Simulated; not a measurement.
# interstitial Li in SiO2: molecular dynamics, part 3 of 3

Aim: see whether the interstitial stays in its void or moves on. The start is relaxed first. Runs: 210 steps of 1 fs under a Langevin thermostat at 600 K; 290 steps of 1 fs under a Langevin thermostat at 840 K. The host cell (P3_221) has 36 atoms, cell charge +1; the extra atom is the last.

DFT PBE, plane waves, PAW, scalar-relativistic, no spin polarisation.

## Step 10: Frames and traces

The COD cell was measured well above room temperature, so it is larger than a cold one.

One step in 15; energies are changes from step 0; msd is the mean square displacement from the start, the centre of mass held:

| time (fs) | T (K) | potential energy change (meV/atom) | msd Li (Å²) | msd O (Å²) | msd Si (Å²) |
| --- | --- | --- | --- | --- | --- |
| 0.0 | 817 | 0.0 | 0.000 | 0.000 | 0.000 |
| 15.0 | 656 | 13.8 | 0.050 | 0.016 | 0.010 |
| 30.0 | 968 | 1.5 | 0.063 | 0.031 | 0.012 |
| 45.0 | 848 | 15.4 | 0.139 | 0.048 | 0.015 |
| 60.0 | 832 | 39.9 | 0.243 | 0.064 | 0.020 |
| 75.0 | 810 | 35.4 | 0.204 | 0.073 | 0.020 |
| 90.0 | 758 | 34.1 | 0.120 | 0.069 | 0.023 |
| 105.0 | 693 | 23.4 | 0.095 | 0.065 | 0.032 |
| 120.0 | 742 | 6.1 | 0.090 | 0.062 | 0.027 |
| 135.0 | 802 | 11.4 | 0.094 | 0.070 | 0.024 |
| 150.0 | 766 | 39.4 | 0.046 | 0.075 | 0.021 |
| 165.0 | 829 | 12.1 | 0.232 | 0.066 | 0.020 |
| 180.0 | 716 | 13.9 | 0.284 | 0.070 | 0.022 |
| 195.0 | 756 | 28.1 | 0.381 | 0.081 | 0.026 |
| 210.0 | 869 | 40.5 | 0.637 | 0.096 | 0.022 |
| 225.0 | 842 | 43.9 | 0.509 | 0.099 | 0.028 |
| 240.0 | 950 | 30.7 | 0.331 | 0.084 | 0.024 |
| 255.0 | 957 | 48.8 | 0.150 | 0.082 | 0.021 |
| 270.0 | 979 | 47.7 | 0.163 | 0.073 | 0.022 |
| 285.0 | 826 | 48.6 | 0.140 | 0.070 | 0.025 |
| 290.0 | 819 | 50.5 | 0.142 | 0.072 | 0.024 |

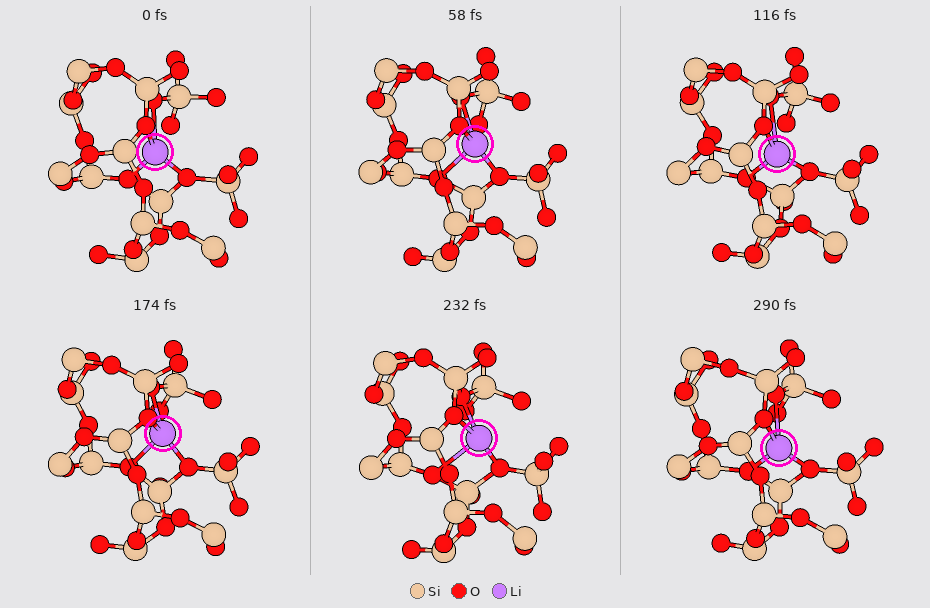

The system at six times, viewed slightly off an axis. Each atom of the cell is drawn once, at one copy chosen for all pictures, so bonds across the cell's faces may be missing. Atoms are followed across the cell's faces. Sticks are the contacts of the first frame, kept unless stretched by 40 %.

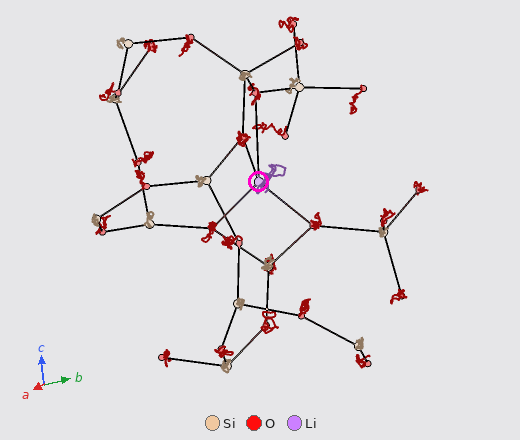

The track of every atom over the whole run, drawn from its starting place (pale balls).

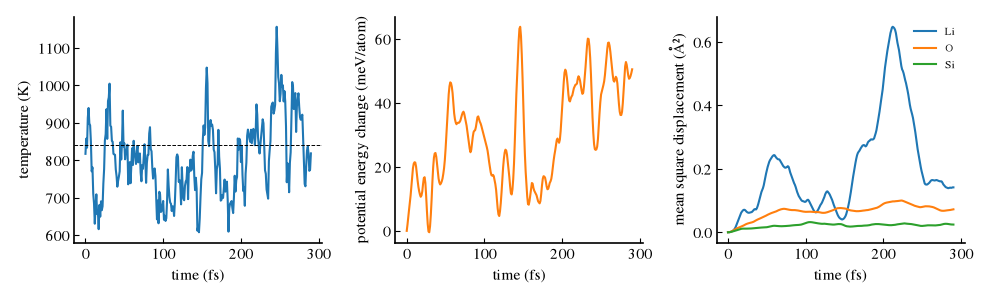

Traces against time; each panel has its own scale. The dashed line is the set temperature.

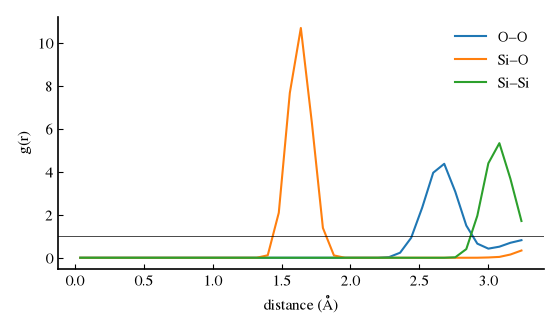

Pair distribution functions over the second half of the run, in bins of 0.08 Å, lightly smoothed, out to 3.4 Å.

First peaks of g(r) that rise above 1 (not always the tallest), and, where a minimum follows, the mean number of second-named atoms round a first-named one up to the next minimum:

| pair | peak (Å) | height | minimum (Å) | neighbours |
| --- | --- | --- | --- | --- |
| O–O | 2.68 | 4.4 | 3.00 | 6.3 |
| Si–O | 1.64 | 10.7 | 1.96 | 4.0 |

## Step 11: Snapshots as a file

Positions (Å) and forces (eV/Å):

```xyz
37
Lattice="-2.465 4.269 5.415 4.930 0.000 5.415 4.930 8.538 0.000" Properties=species:S:1:pos:R:3:forces:R:3 pbc="T T T" time_fs=97.0 T=662 dE=1.1801
Si    7.297    8.714    3.692    0.555   -0.940    2.381
Si    3.893    2.077    7.411   -0.567    0.175   -0.546
Si    1.412    2.377    0.136    1.270    2.503    0.009
O     6.431    9.910    4.410   -1.065   -1.218   -0.992
O     0.530    2.097    1.495   -0.403   -0.254   -0.665
O     0.982    5.032    8.089    0.200   -0.272   -1.180
O     0.819    3.877    4.907   -0.475    0.092    0.029
O     0.531    7.009    6.105   -1.041   -1.968   -0.252
O     3.690    3.242    8.560    1.246    0.135   -0.005
Si    4.865    4.297    3.657   -1.765    0.693   -0.476
Si    6.341    6.391    7.426    1.573   -0.737    0.360
Si    3.740    6.644    0.100   -0.993   -1.097    0.215
O     4.077    5.540    4.340   -0.832    1.545    1.423
O     2.712    5.870    1.168    1.734    0.723   -0.433
O     3.162    9.247    7.832    0.990    1.493   -1.574
O     3.513    8.126    5.010    1.521   -0.814    1.489
O     2.807   11.263    5.902    0.897   -0.185    3.264
O     6.611    7.406    8.619    0.949    2.303    1.192
Si   -0.210    4.422    3.709   -1.982   -1.192    2.399
Si    1.478    6.382    7.330    0.468    0.557   -1.234
Si    4.019    6.630    5.560    0.227   -0.394   -1.159
O     3.731    5.590    9.755    0.509   -1.107    0.365
O     3.120    6.178    6.813   -2.534   -0.071    0.763
O     0.788    5.079    2.736    1.144    0.974   -2.902
O     5.840    3.792    4.767    1.651   -2.013    2.275
O     5.524    7.080    6.183   -2.150   -0.637   -0.366
O     3.769    3.240    3.056    1.020    0.656    0.868
Si    2.626    8.752    3.861   -1.930   -3.325   -3.699
Si    3.623   10.741    7.266   -1.653    0.937    1.390
Si    1.375    2.509    5.517   -0.746    0.305    1.846
O     6.554    9.859    9.731   -1.296    0.539   -0.148
O     5.063   10.518    6.715    5.116   -0.092   -2.953
O     3.499    9.078    2.494    0.348    1.638    0.741
O     8.063    8.032    5.036   -0.919    1.274   -1.597
O     2.830    2.485    6.206    0.391    0.354    0.713
O     6.375    7.510    3.145   -1.352   -0.352   -1.316
Li    5.153    8.837    6.130   -0.106   -0.228   -0.226
37
Lattice="-2.465 4.269 5.415 4.930 0.000 5.415 4.930 8.538 0.000" Properties=species:S:1:pos:R:3:forces:R:3 pbc="T T T" time_fs=193.0 T=717 dE=1.0510
Si    7.060    8.703    3.822    3.326    0.175    0.379
Si    3.800    2.228    7.452   -0.146   -1.397    0.297
Si    1.295    2.463    0.210    3.533    3.115   -0.100
O     6.379    9.868    4.684   -1.819   -0.506   -0.636
O     0.370    2.156    1.423   -1.893   -0.683    2.096
O     0.712    5.132    8.218   -1.216   -2.713    1.204
O     0.640    3.947    4.999    1.307   -1.676    0.576
O     0.451    6.948    6.176   -1.304   -1.174    0.770
O     3.660    3.223    8.710    0.614    1.406    0.094
Si    4.879    4.488    3.676   -0.947    0.410    1.465
Si    6.285    6.282    7.484    1.926    0.293   -1.015
Si    3.768    6.480    0.047   -1.557    3.497    3.495
O     4.027    5.709    4.411   -0.488   -0.713    0.358
O     2.851    5.931    1.394   -0.076    0.546   -1.588
O     3.222    9.467    7.914    1.142    1.926   -1.350
O     3.281    8.025    5.099    0.691    0.565    1.098
O     2.752   11.455    6.014   -0.567   -1.762    0.182
O     6.628    7.394    8.616   -0.750   -0.214   -0.253
Si   -0.324    4.510    3.778    0.249   -2.934    1.054
Si    1.305    6.364    7.542    0.141    3.522   -3.980
Si    3.725    6.570    5.739    1.128    0.644   -0.010
O     3.743    5.540   10.015   -1.043    0.023   -1.603
O     2.822    6.045    7.001    0.830   -0.234   -1.211
O     0.716    4.869    2.609    0.097    1.603   -0.717
O     5.688    3.870    4.953    0.987   -0.539   -0.149
O     5.242    7.058    6.420   -0.698   -1.462    0.102
O     3.903    3.308    3.149   -0.138    0.892    0.754
Si    2.552    8.638    3.796   -1.628   -0.869    0.168
Si    3.711   11.023    7.278   -2.485   -3.947   -0.818
Si    1.304    2.586    5.649   -1.984    2.982    0.374
O     6.339    9.756    9.687    1.204   -1.709   -1.463
O     5.247   10.708    6.947    1.161   -0.683   -1.865
O     3.594    9.218    2.725   -0.110    1.819   -1.139
O     7.866    7.867    4.946    0.216   -1.093    0.209
O     2.710    2.686    6.314    2.604    0.185    1.185
O     6.079    7.845    2.958   -1.512    0.946    1.333
Li    5.441    8.783    5.900   -0.795   -0.239    0.706
37
Lattice="-2.465 4.269 5.415 4.930 0.000 5.415 4.930 8.538 0.000" Properties=species:S:1:pos:R:3:forces:R:3 pbc="T T T" time_fs=290.0 T=819 dE=1.8692
Si    7.155    8.811    3.887   -1.958   -0.879    2.516
Si    3.655    2.286    7.476    3.173   -0.087   -0.637
Si    1.402    2.557    0.307    0.021    1.068   -1.624
O     6.260    9.795    4.882    0.716   -0.498   -1.078
O     0.399    2.422    1.501   -3.224   -1.376    2.457
O     0.676    5.358    8.294   -0.453   -2.322   -0.117
O     0.517    3.763    4.868    2.356   -0.610    1.401
O     0.504    6.956    6.153   -2.508    1.375   -2.362
O     3.545    3.317    8.697    0.243    1.596    0.156
Si    4.809    4.405    3.772    0.216    2.592   -0.933
Si    6.334    6.295    7.580    3.117    2.857   -4.031
Si    3.660    6.585    0.213    0.080   -2.212    0.586
O     3.850    5.652    4.335    0.348   -1.349    0.519
O     2.924    5.934    1.527   -2.657    0.507    0.278
O     3.323    9.546    8.174   -0.322   -2.056    0.403
O     3.351    8.002    5.125   -1.371    2.589   -1.538
O     2.615   11.100    6.284    0.045    1.339   -2.083
O     6.421    7.480    8.631   -0.956   -1.005    0.195
Si   -0.317    4.506    3.702   -0.465   -0.605    2.442
Si    1.327    6.448    7.332    1.858   -0.842    2.009
Si    3.823    6.565    5.669    0.253   -1.435   -0.425
O     3.919    5.652   10.075   -0.437   -1.777   -2.562
O     2.746    5.997    6.736    1.135   -0.730    0.102
O     0.732    5.002    2.536   -2.881   -4.168    2.510
O     5.791    3.828    4.857    0.904    0.056    1.228
O     5.276    6.904    6.412   -0.442   -0.154   -0.393
O     3.988    3.279    3.016    0.190    2.161    1.335
Si    2.304    8.628    3.882    3.257    2.007   -0.021
Si    3.580   10.954    7.482    1.731   -0.785    0.978
Si    1.299    2.647    5.784   -3.133   -1.344   -2.737
O     6.212    9.745    9.825    0.399    0.153    0.545
O     5.056   10.588    6.803    0.891    1.272    0.890
O     3.198    9.358    2.512   -0.988   -1.393    2.139
O     7.910    7.868    5.085   -1.151    2.702   -2.401
O     2.795    2.876    6.248    0.137    0.734   -0.043
O     5.967    7.846    3.171    1.593    1.459    0.387
Li    4.822    8.692    6.356    0.285    1.160   -0.089
```

On run 2: Against a set 840 K the second half averages 839 K with a spread of 108 K (in equilibrium 37 atoms would scatter by about 113 K, over a far longer run). The atom that moves most swings out by 0.81 Å (the median distance to the nearest neighbour, bonds to H left out, is 1.61 Å), and none ends a neighbour distance from its start. The interstitial Li37 strays up to 0.81 Å from where this run began and ends 0.38 Å from it (the host's drift taken out), so it has kept its site.

## Step 12: What came out

What follows sums up all 3 parts.

| quantity | value |
| --- | --- |
| relaxation of the start | 18 moves, 2.162 eV lower |
| run 1: length | 210 steps of 1 fs |
| run 1: temperature, first and last step | 584 and 668 K |
| run 1: temperature, second half | mean 632 K, from 477 to 761 K |
| run 1: potential energy, second half | +76 meV/atom from this run's first step |
| run 1: mean square displacement, second half | Li 0.105, O 0.032, Si 0.011 Å² |
| run 2: length | 290 steps of 1 fs |
| run 2: temperature, first and last step | 817 and 819 K |
| run 2: temperature, second half | mean 839 K, from 608 to 1157 K |
| run 2: potential energy, second half | +36 meV/atom from this run's first step |
| run 2: mean square displacement, second half | Li 0.292, O 0.080, Si 0.023 Å² |

In words: Mean temperatures of the second halves: 632 K, 839 K. In the last run: the interstitial Li37 strays up to 0.81 Å from where this run began and ends 0.38 Å from it (the host's drift taken out), so it has kept its site. 290 fs on 37 atoms is far too short and small for converged averages. The charged cell sits in a uniform background, with no correction for images. The settings are cheap ones for dynamics (low accuracy level or one k-point).

Wall times with 37 atoms in the input: PBE relaxation, 77 s; PBE dynamics run (2 runs), 14 to 19 min each. They ran on one thread of Arm Neoverse V2. Launch command: `dft run input.yaml --threads 1 --pin off --max-ram 3072MiB --backend cpu --events-out ev --progress --plain --runs-dir out`. The times give a sense of scale, and aren't a controlled comparison. The machines were shared with other jobs. The program was a development build.
